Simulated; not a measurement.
# Magnetic order in a calculation of LiMnPO₄

Lithiophilite (LiMnPO₄) (space group Pnma, No. 62). Collinear spins, PBEsol+U. Arrows show the moments; their direction in space is only a way to draw them. Other atoms are drawn small. Thin lines mark a cell that repeats in the calculation.

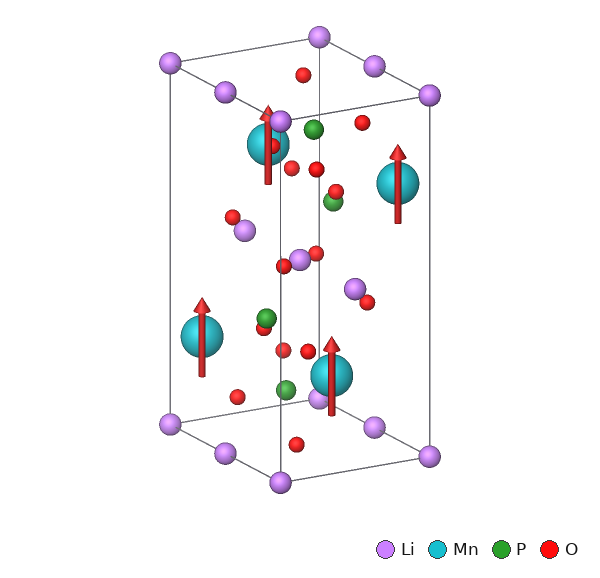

The Mn atoms carry 4.21 μB each, as the program attributes them to the atoms. All Mn moments point the same way: the order is ferromagnetic. Whether this order is the lowest in energy takes runs of other orders to tell.

Cost of the run (SCF, PBEsol+U, spin-polarised, LiMnPO4, 28 atoms, k-mesh 4×4×6, cutoff 420 eV): 3.1 s of wall time on 1 × NVIDIA GB200 (shared by up to 2 runs) with 32 threads of Arm Neoverse V2, shared host.
